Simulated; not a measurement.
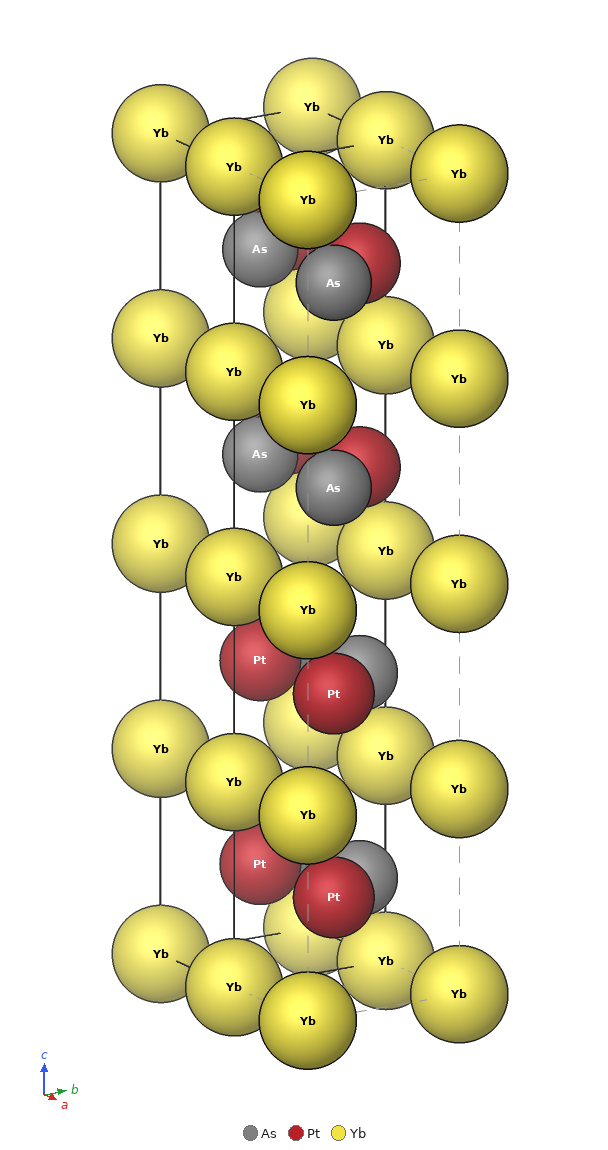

The crystal in a spheres-only representation, seen slightly off an axis. The solid frame is a single conventional unit cell within a 2×1×1 block. Cell: a = 4.233 Å, b = 4.233 Å, c = 15.319 Å, α = 90.00°, β = 90.00°, γ = 120.00°.

Describe the crystal.

- Its composition is YbAsPt.
- It belongs to space group P6_3/mmc (No. 194) and has a primitive hexagonal lattice.
- The cell comprises 4 formula units: 4 Yb, 4 As, 4 Pt.
- Each As atom has six Yb and three Pt (about 3.1 Å to Yb, 2.4 Å to Pt) around it. Pt is linked to six Yb and three As (about 3.1 Å to Yb, 2.4 Å to As). About every Yb there are six As and six Pt (about 3.1 Å to As, 3.1 Å to Pt).

It goes back to a structure listed in the Materials Project, with elements exchanged, so it need not be a known form of the compound. Earlier steps of the study may have refined or changed the cell and positions. The program was used for an electronic-structure calculation on it.

Run time: the PBEsol single point behind this (12 atoms in its input) took 49 s on 8 threads of Arm Neoverse V1, with a peak memory of 1.9 GiB. The host was shared, so the time is rough. The program was a development build.
